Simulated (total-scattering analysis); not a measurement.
# Coordination and bond angles in glassy 55GeO₂–17CaO–28Al₂O₃ (mol %)

999 atoms of glassy 55GeO₂–17CaO–28Al₂O₃ (mol %) at 300 K were simulated by classical molecular dynamics, Morse and Coulomb pair potential with partial charges (Pedone, Malavasi, Menziani, Cormack and Segre, J. Phys. Chem. B 110, 11780 (2006)). The density is 3.68 g/cm³. All curves are averages over 8.4 ps. How it was made: 999 atoms placed at random at 3.26 g/cm³, melted at 4000 K for 8 ps, cooled at 100 K/ps. So fast a quench leaves no time for crystals.

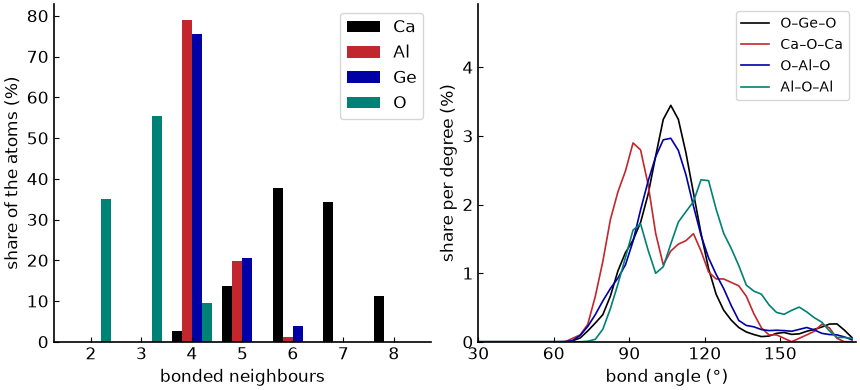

Two atoms count as bonded up to 2.40 Å for Ge–O, 3.10 Å for Ca–O and 2.34 Å for Al–O, each the first minimum of its pair function. 38 % of the Ca atoms have six neighbours (6.39 on average). 79 % of the Al atoms have four neighbours (4.22 on average). 76 % of the Ge atoms have four neighbours (4.28 on average). The O–Ge–O angle is most often about 106°. The Ca–O–Ca angle has maxima near 92° and 115°. The O–Al–O angle is most often about 105°.

Measured cost: 4.3 min on 1 thread of Arm Neoverse V1, shared host (LAMMPS, dynamics of 43113 steps in all, Ca49Al166Ge162O622, 999 atoms).
